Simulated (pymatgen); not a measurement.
# X-ray and neutron powder patterns of Na₆MnCl₈

Na₆MnCl₈ in the cubic space group Fm3̄m, with a = 11.227 Å. Both patterns were computed from this one structure by kinematic theory, for Cu Kα radiation (1.5418 Å) and neutrons of 1.5402 Å (nuclear scattering alone). The axis d doesn’t depend on the wavelength, so lines of the same planes stand at the same place.

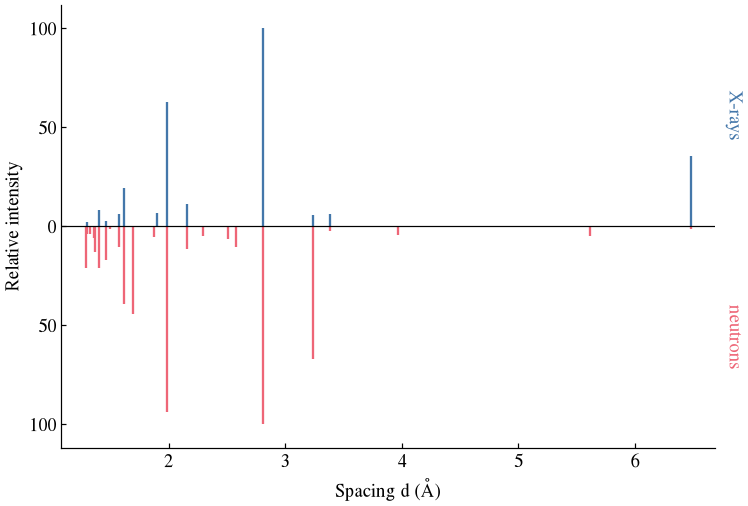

(400), at d = 2.807 Å, is the strongest line with both in the range shown. (222) goes from 6 % with X-rays to 67 % with neutrons. (111) goes from 35 % with X-rays to 1 % with neutrons. X-rays scatter from electrons, so Mn with 25 of them outweighs Na with 11, and the atoms' scattering falls off towards small d. Neutrons scatter from nuclei, without such a fall-off, and with scattering lengths that have nothing to do with the number of electrons: −3.7 fm for Mn, 9.6 fm for Cl and 3.6 fm for Na. The negative sign of Mn means a phase opposite to that of the other nuclei. The X-ray pattern was computed with the atoms at rest, the neutron pattern with B factors of 0.6 to 0.7 Å². Both patterns are scaled to their strongest line in the range shown; lines under about 1 % are missing.

What the underlying runs cost (pymatgen, Na6MnCl8), all on 1 thread of Arm Neoverse V2, shared host:

| run | wall time |
| --- | --- |
| X-ray powder pattern | 1.6 s |
| neutron powder pattern | 1.3 s |
